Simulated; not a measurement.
# SiO₂: Seebeck coefficient against doping

SiO₂ (space group Pbcn, No. 60), with a = 4.081 Å, b = 5.041 Å and c = 4.495 Å. Bands from the unnamed code (r²SCAN, 10 × 8 × 8 k-points) were interpolated to a fine mesh. The curves assume rigid bands and one relaxation time τ for all carriers. The cell was relaxed with PBEsol.

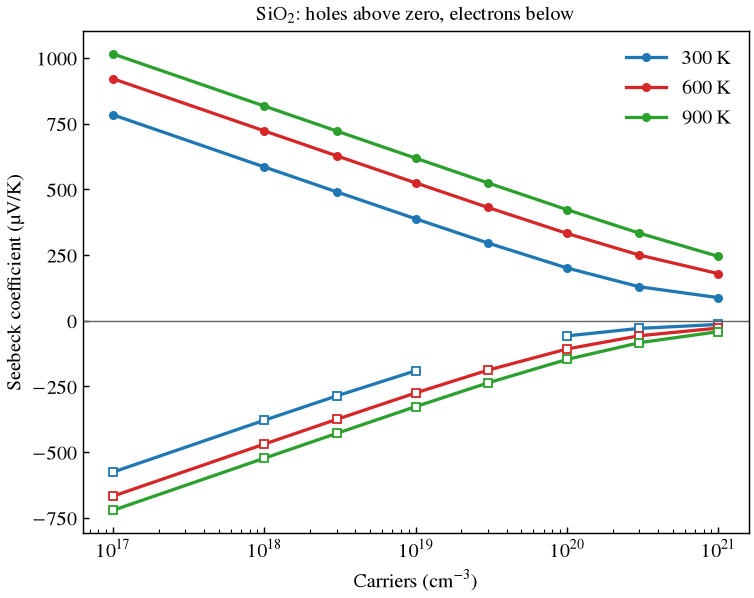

At 300 K and 10²⁰ carriers per cm³, S is 201 µV/K for holes and −58 µV/K for electrons. The larger value goes with the band edge that holds more states: the density-of-states masses at 300 K are 2.0 m_e for holes and 0.41 m_e for electrons, all valleys counted. Between 10¹⁸ and 10¹⁹ cm⁻³ |S| of holes falls by 197 µV/K, close to (k_B/e) ln 10 = 198 µV/K, the step per tenfold doping when carriers are few enough for Boltzmann statistics. From 10²⁰ to 10²¹ cm⁻³ |S| of holes falls by only 113 µV/K; at the heavier doping the Fermi level lies 0.14 eV inside the band. At every doping shown |S| is larger at 900 K than at 300 K. A crystal with so wide a gap can hardly be doped like this; the curves show what its bands alone would give. Points that the mesh of k-points doesn't resolve are missing. SiO₂ normally takes another structure (P3₁21).

Values given without a source come from calculations.

Wall times in the study that this comes from, which may hold more runs than are used here (unnamed code, r2SCAN, SiO2, 12 atoms, k-mesh 6×4×4, cutoff 600 eV), all on 4 threads of Arm Neoverse V2, shared host:

| run | dense mesh | runs | wall time |
| --- | --- | --- | --- |
| SCF | – | 1 | 7.2 s |
| SCF, dense-mesh levels and bands, from a saved state | 10×8×8 | 1 | 24 s |
| SCF and states at listed k-points, from a saved state | – | 3 | 6.6 to 20 s each |

Each time is that of one step. Some steps read the files of earlier runs, which need not all be listed here.
